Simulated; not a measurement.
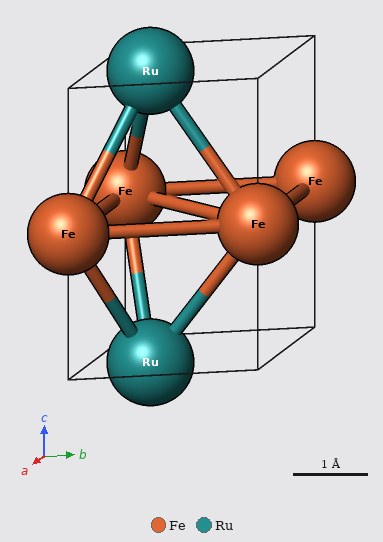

Figure 1. The input geometry (ball-and-stick view of the cell of the calculation, seen slightly off an axis). An atom can appear more than once, as a periodic image.

**Single-point calculation of FeRu (part 1 of 2)**

FeRu (P-6m2, 2 atoms in the cell), computed with DFT, LDA, PAW with the program's default frozen-core files, scalar-relativistic, spin-polarised.

The structure derives from a Materials Project entry. It belongs to a series of runs on one base structure; here: free moments from the typed start, PAW files.

### Output
```
Engine: dft, x86_64-unknown-linux-gnu
Pseudopotentials: kind: paw
Pseudopotential: Fe, paw, valence charge 16, recommended cutoff 420 eV (normal), Fe.paw
Pseudopotential: Ru, paw, valence charge 16, recommended cutoff 420 eV (normal), Ru.paw
Functional definition: SPW92
  exchange = slater_x
  correlation = pw_c
Crystal: 2 atoms, lattice volume = 24.619 Å³
Basis set: ecut = 420 eV, 487 PW (Γ)
Bands: 23, of which v1, the nominal top of the filled ones, is band 16 counted from 1 (15 counted from 0)
Symmetry: 12 space group operations
Space group: P-6m2 (ITA 187), of the structure as read, at distance tolerance 2.9e-5 Å
Magnetic group: BNS 187.209 (UNI 1439), of the structure as read, at distance tolerance 2.9e-5 Å
k-points: 98 of 1200 (time reversal used)
Non-local potential: Fe, projectors of the file, l = 0: 3, l = 1: 2, l = 2: 3, l = 3: 1
Non-local potential: Ru, projectors of the file, l = 0: 3, l = 1: 2, l = 2: 2, l = 3: 1
PAW form: soft (Blöchl's): semilocal exchange-correlation on the pseudo side does not see the compensation charge
PAW frozen core: Fe, regenerated for the run's functional, and the local potential with it (the file was generated under x = pbe(κ = 0.804, μ = 0.2195149727645171), c = pbe(β = 0.06672455060314922))
PAW frozen core: Ru, regenerated for the run's functional, and the local potential with it (the file was generated under x = pbe(κ = 0.804, μ = 0.2195149727645171), c = pbe(β = 0.06672455060314922))
PAW one-centre angular grid: Fe, 590 points (default); XC on 64 Gauss nodes
PAW one-centre angular grid: Ru, 590 points (default); XC on 64 Gauss nodes
Initial density: superposition of atomic densities (chi_scale 0.1, normalization cell)
Starting moments: Σ|m| = 4.5 μB on 2 of 2 sites
Initial wavefunctions: pseudopotential atomic-orbital guess
Functional: x = slater, c = lda
SCF iter   1: F=—  HF=-10180.226866 eV  |F-HF|=—  |Δ(HF+E_count)|=         —  Δρ=2.10e-1 (↑1.65e-1 ↓2.10e-1)  dr2=3.25e1  dr2_m=3.86e0  M=1.624 μB ∫|m|=1.689 μB  β_m=0.30  ethr=3.10e-3  ⟨swp⟩=4.4  Hψ=17388  notcnv=0
preconditioner: auto → none  [metal: Δε(μ)=0.011 eV  Ē_g=9.931 eV  σ=0.050 eV  W_gap=0.06  n_scr=8 (ndim 8)  ℏωp=29.9 eV  f_vac=0.000  D(μ)=2.10/eV (n_scr^D=22)  sad-step TF]
SCF iter   2: F=—  HF=-10178.953737 eV  |F-HF|=—  |Δ(HF+E_count)|=    1.27e0  Δρ=2.04e-1 (↑2.04e-1 ↓8.96e-2)  dr2=1.28e1  dr2_m=1.89e0  M=1.561 μB ∫|m|=1.633 μB  β_m=0.30  ethr=3.10e-3  ⟨swp⟩=3.0  Hψ=10817  notcnv=0  defer=274
SCF iter   3: F=—  HF=-10177.869459 eV  |F-HF|=—  |Δ(HF+E_count)|=    1.08e0  Δρ=5.99e-2 (↑5.67e-2 ↓5.99e-2)  dr2=1.28e0  dr2_m=5.92e-1  M=1.694 μB ∫|m|=1.758 μB  β_m=0.30  ethr=3.10e-3  ⟨swp⟩=2.9  Hψ=10727  notcnv=0  defer=244
SCF iter   4: F=—  HF=-10177.874621 eV  |F-HF|=—  |Δ(HF+E_count)|=   5.16e-3  Δρ=4.64e-2 (↑4.64e-2 ↓3.89e-2)  dr2=3.81e-1  dr2_m=3.32e-1  M=1.656 μB ∫|m|=1.730 μB  β_m=0.30  ethr=3.10e-3  ⟨swp⟩=2.1  Hψ=6649  notcnv=0  defer=232
SCF iter   5: F=—  HF=-10177.945430 eV  |F-HF|=—  |Δ(HF+E_count)|=   7.08e-2  Δρ=4.44e-2 (↑3.65e-2 ↓4.44e-2)  dr2=6.26e-1  dr2_m=2.82e-1  M=1.451 μB ∫|m|=1.590 μB  β_m=0.30  ethr=1.19e-3  ⟨swp⟩=2.1  Hψ=5774  notcnv=0  defer=238
SCF iter   6: F=—  HF=-10177.946339 eV  |F-HF|=—  |Δ(HF+E_count)|=   9.09e-4  Δρ=3.09e-2 (↑3.09e-2 ↓2.80e-2)  dr2=8.61e-3  dr2_m=1.94e-1  M=1.371 μB ∫|m|=1.548 μB  β_m=0.30  ethr=1.19e-3  ⟨swp⟩=2.0  Hψ=6449  notcnv=0  defer=229
SCF iter   7: F=—  HF=-10177.969397 eV  |F-HF|=—  |Δ(HF+E_count)|=   2.31e-2  Δρ=2.72e-2 (↑2.72e-2 ↓2.57e-2)  dr2=9.86e-4  dr2_m=1.57e-1  M=1.261 μB ∫|m|=1.495 μB  β_m=0.30  ethr=2.69e-5  ⟨swp⟩=1.6  Hψ=5004  notcnv=0  defer=229
SCF iter   8: F=—  HF=-10177.987009 eV  |F-HF|=—  |Δ(HF+E_count)|=   1.76e-2  Δρ=2.39e-2 (↑2.30e-2 ↓2.39e-2)  dr2=2.30e-4  dr2_m=1.24e-1  M=1.174 μB ∫|m|=1.452 μB  β_m=0.30  ethr=3.08e-6  ⟨swp⟩=2.0  Hψ=6167  notcnv=0  defer=229
Mixer restart at iter 8: flushing history
spin-set hold released at iteration 8 (site moments contracting): the magnetisation degrees of freedom join the quasi-Newton model from the next iteration; the mixer history was flushed
SCF iter   9: F=—  HF=-10178.000472 eV  |F-HF|=—  |Δ(HF+E_count)|=   1.35e-2  Δρ=2.23e-2 (↑2.23e-2 ↓2.06e-2)  dr2=1.20e-3  dr2_m=1.04e-1  M=1.097 μB ∫|m|=1.407 μB  β_m=0.39  ethr=7.18e-7  ⟨swp⟩=2.1  Hψ=6860  notcnv=0  defer=229
SCF iter  10: F=—  HF=-10178.151866 eV  |F-HF|=—  |Δ(HF+E_count)|=   1.51e-1  Δρ=5.82e-2 (↑2.94e-2 ↓5.82e-2)  dr2=2.37e0  dr2_m=7.36e-2  M=0.816 μB ∫|m|=1.207 μB  β_m=0.04  ethr=7.18e-7  ⟨swp⟩=3.6  Hψ=12468  notcnv=0  defer=229  recentre
SCF iter  11: F=—  HF=-10178.012870 eV  |F-HF|=—  |Δ(HF+E_count)|=   1.39e-1  Δρ=1.98e-2 (↑1.98e-2 ↓1.91e-2)  dr2=3.71e-4  dr2_m=8.51e-2  M=1.014 μB ∫|m|=1.351 μB  β_m=0.10  ethr=7.18e-7  ⟨swp⟩=3.2  Hψ=13207  notcnv=0  defer=171
SCF iter  12: F=—  HF=-10178.049095 eV  |F-HF|=—  |Δ(HF+E_count)|=   3.62e-2  Δρ=1.64e-2 (↑1.19e-2 ↓1.64e-2)  dr2=9.60e-3  dr2_m=4.41e-2  M=0.743 μB ∫|m|=1.097 μB  β_m=0.30  ethr=7.18e-7  ⟨swp⟩=2.7  Hψ=9545  notcnv=0  defer=171
SCF iter  13: F=—  HF=-10178.077095 eV  |F-HF|=—  |Δ(HF+E_count)|=   2.80e-2  Δρ=1.02e-2 (↑1.02e-2 ↓8.43e-3)  dr2=2.59e-3  dr2_m=1.83e-2  M=0.209 μB ∫|m|=0.602 μB  β_m=0.44  ethr=7.18e-7  ⟨swp⟩=3.0  Hψ=10238  notcnv=0  defer=171
SCF iter  14: F=—  HF=-10178.087852 eV  |F-HF|=—  |Δ(HF+E_count)|=   1.08e-2  Δρ=8.93e-3 (↑1.78e-3 ↓8.93e-3)  dr2=2.56e-2  dr2_m=5.63e-3  M=0.201 μB ∫|m|=0.424 μB  β_m=0.57  ethr=7.18e-7  ⟨swp⟩=2.4  Hψ=10150  notcnv=0  defer=127
SCF iter  15: F=—  HF=-10178.092839 eV  |F-HF|=—  |Δ(HF+E_count)|=   4.99e-3  Δρ=3.26e-3 (↑3.26e-3 ↓1.23e-3)  dr2=4.24e-3  dr2_m=7.44e-4  M=-0.010 μB ∫|m|=0.038 μB  β_m=0.59  ethr=7.18e-7  ⟨swp⟩=3.0  Hψ=9897  notcnv=0  defer=123
SCF iter  16: F=—  HF=-10178.092873 eV  |F-HF|=—  |Δ(HF+E_count)|=   3.43e-5  Δρ=1.17e-3 (↑1.17e-3 ↓6.91e-4)  dr2=1.05e-4  dr2_m=1.53e-4  M=-0.005 μB ∫|m|=0.013 μB  β_m=0.79  ethr=7.18e-7  ⟨swp⟩=2.0  Hψ=7460  notcnv=0  defer=123
SCF iter  17: F=—  HF=-10178.093004 eV  |F-HF|=—  |Δ(HF+E_count)|=   1.31e-4  Δρ=3.30e-4 (↑3.21e-4 ↓3.30e-4)  dr2=3.53e-5  dr2_m=9.21e-6  M=0.006 μB ∫|m|=0.012 μB  β_m=0.71  ethr=3.29e-7  ⟨swp⟩=2.4  Hψ=7025  notcnv=0  defer=123
SCF iter  18: F=—  HF=-10178.092993 eV  |F-HF|=—  |Δ(HF+E_count)|=   1.12e-5  Δρ=2.33e-4 (↑2.33e-4 ↓1.02e-4)  dr2=2.38e-5  dr2_m=1.61e-6  M=0.004 μB ∫|m|=0.006 μB  β_m=0.69  ethr=1.10e-7  ⟨swp⟩=2.3  Hψ=6773  notcnv=0  defer=123
SCF iter  19: F=—  HF=-10178.092993 eV  |F-HF|=—  |Δ(HF+E_count)|=   2.16e-7  Δρ=8.51e-5 (↑6.57e-5 ↓8.51e-5)  dr2=4.23e-6  dr2_m=3.03e-7  M=0.000 μB ∫|m|=0.001 μB  β_m=0.59  ethr=7.43e-8  ⟨swp⟩=1.5  Hψ=4809  notcnv=0  defer=123
SCF iter  20: F=—  HF=-10178.092993 eV  |F-HF|=—  |Δ(HF+E_count)|=   9.08e-8  Δρ=3.42e-5 (↑3.42e-5 ↓1.78e-5)  dr2=2.59e-7  dr2_m=6.92e-8  M=-0.000 μB ∫|m|=0.000 μB  β_m=0.56  ethr=1.32e-8  ⟨swp⟩=1.0  Hψ=4385  notcnv=0  defer=123
iter 21 did not close the SCF: its close was put off for a magnetic moment that had not settled (scf_convergence_deferred on its scf_iter line)
SCF iter  21: F=-10178.092993 eV  HF=-10178.092993 eV  |F-HF|=2.07e-8  |Δ(HF+E_count)|=   2.10e-8  Δρ=1.03e-5 (↑9.86e-6 ↓1.03e-5)  dr2=2.66e-8  dr2_m=1.39e-8  M=0.000 μB ∫|m|=0.000 μB  β_m=0.56  ethr=3.13e-10  ⟨swp⟩=10.7  Hψ=28899  notcnv=0
iter 22 did not close the SCF: its close was put off for a magnetic moment that had not settled (scf_convergence_deferred on its scf_iter line)
SCF iter  22: F=-10178.092993 eV  HF=-10178.092993 eV  |F-HF|=1.64e-10  |Δ(HF+E_count)|=   1.15e-9  Δρ=4.69e-6 (↑1.84e-6 ↓4.69e-6)  dr2=8.67e-10  dr2_m=2.20e-9  M=0.000 μB ∫|m|=0.000 μB  β_m=0.62  ethr=8.32e-11  ⟨swp⟩=4.9  Hψ=22991  notcnv=0
iter 23 did not close the SCF: its close was put off for a magnetic moment that had not settled (scf_convergence_deferred on its scf_iter line)
SCF iter  23: F=-10178.092993 eV  HF=-10178.092993 eV  |F-HF|=3.64e-11  |Δ(HF+E_count)|=  5.57e-10  Δρ=1.19e-6 (↑6.51e-7 ↓1.19e-6)  dr2=3.51e-11  dr2_m=1.84e-10  M=-0.000 μB ∫|m|=0.000 μB  β_m=0.80  ethr=2.71e-12  ⟨swp⟩=4.2  Hψ=20037  notcnv=0
SCF iter  24: F=-10178.092993 eV  HF=-10178.092993 eV  |F-HF|=4.11e-10  |Δ(HF+E_count)|=  1.00e-10  Δρ=5.71e-7 (↑5.71e-7 ↓5.58e-7)  dr2=4.26e-10  dr2_m=6.55e-12  M=-0.000 μB ∫|m|=0.000 μB  ethr=1.00e-12  ⟨swp⟩=4.0  Hψ=18758  notcnv=0
WARN: the starting moments were not kept: the SCF closed with an absolute magnetisation of 2.1e-6 μB, where they sum to 4.5 μB in size (2 sites). That is at most 0.1 of that sum. Measured as dr2_m measures the in/out step, that magnetisation stands 1.3e-12 eV from none, at or under the dr2_threshold of 1.0e-7 eV: it is no larger than a step whose dr2_m would equal this threshold. The system may hold no moment; this SCF shows only that its start led to no more than that. To try another start: raise the starting moments (crystal.atoms[].spin, magnetization.per_species, magnetization.initial_magnetization, or on a non-collinear deck that types none of these the spinor_matrix: blocks that start its atoms; where the total moment is fixed, keep their sum and leave initial_magnetization as it is; typed ones take the place of any that the run laid by itself, positive ones on a crystal's lanthanoids without a Hubbard term where scf.initial_density.shell_occupations: [] is typed) or, if the notice of its spin-set hold's release reads "site moments contracting" or "site moments show no strong build", lengthen the hold (scf.mixing.spin_hold: { on: { confirm: 4 } }). Each may lead to a state that holds a moment. A second SCF, from the converged charge density, with the starting moments and any scf.initial_density.shell_occupations laid on it anew, would have followed, and was not run: the deck does not ask for one (magnetization.retry_lost_moments is false, the default). To let it run, set magnetization.retry_lost_moments: true and run the deck again, where that key's refused combinations let it; where memory then withholds it, that run's warning says so.
SCF 1 converged in 24 iterations: F = -10178.092993 eV  dr2 = 4.26e-10
  greatest PAW one-centre occupation: 1.000 electrons in one spin orbital (limit 2), on the Fe atom at site 0 (counted from 0), in its partial waves of l = 0
```

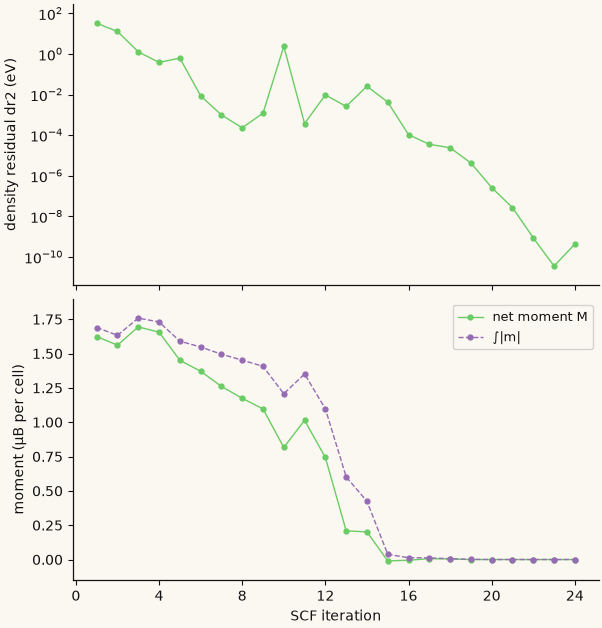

Figure 2. Convergence of the self-consistent field: density residual dr2 and magnetic moment against the SCF iteration. The residual falls unevenly and jumps up by a factor of two or more 5 times on the way down. The net moment goes from 1.6 to 0.0 μB per cell, and ∫|m| falls to zero.

```
SCF converged after 24 iterations
Magnetization: -0.0000 μB (16.0000 up, 16.0000 down)
Absolute magnetization: 0.0000 μB (∫|ρ↑−ρ↓|, with the PAW one-centre terms)
Spin contamination: 0.0000 ħ² per cell (⟨S²⟩ above its minimum at these occupations)
Per-site moments (μB) at R_I (Å): [(-1.3460215348190127e-7, 1.0492284412633195), (-1.0146965524713889e-6, 1.0492284412633195)]
Free energy (F): -10178.092993 eV
Harris-Foulkes:  -10178.092993 eV  (|F-HF|=4.11e-10)
Internal energy: -10178.072782 eV  (E = F + TS)
E sigma→0 (E₀):  -10178.082887 eV
Entropy (-TS):   -0.020211 eV (-10.106 meV/atom)
Fermi energy:    21.258173 eV
```

The run behind this (2 atoms in its input) took 9.9 s of wall time on 2 threads of Intel Xeon Platinum 8488C (Sapphire Rapids), with a peak memory of 0.43 GiB. Launch command: `dft run input.yaml --threads 2 --pin off --max-ram 5120MiB --backend cpu --events-out ev --progress --plain --runs-dir out`. The host was shared, so the time is rough. The program was a development build.
